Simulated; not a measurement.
# Structure of Ag₃AsS₃

Ag₃AsS₃, monoclinic, space group C2/c (No. 15), with a = 12.174 Å, b = 6.456 Å, c = 17.164 Å and β = 109.7°. This is the relaxed structure, by PBE.

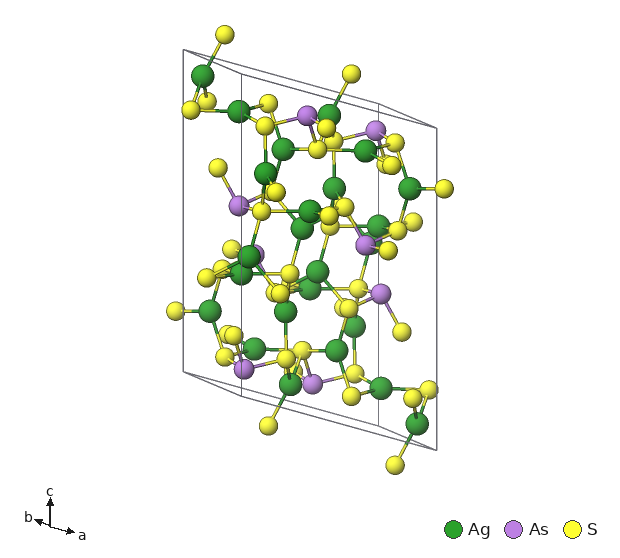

The frame is the conventional cell. Atoms beyond the cell are drawn where they complete the neighbours of those inside.

**How many S atoms surround each As, and how far away?** Three S, 2.28–2.33 Å away.

**And seen from S: to which atoms is it bound?** To three Ag and one As.

The structure is taken as given: this run doesn't tell whether it is the form that the compound takes at room conditions.

The run (cell relaxation, PBE, Ag3AsS3, 28 atoms, k-mesh 5×5×2, cutoff 420 eV) took 2.3 min on 4 threads of Intel Xeon 6975P-C (Granite Rapids), shared host.
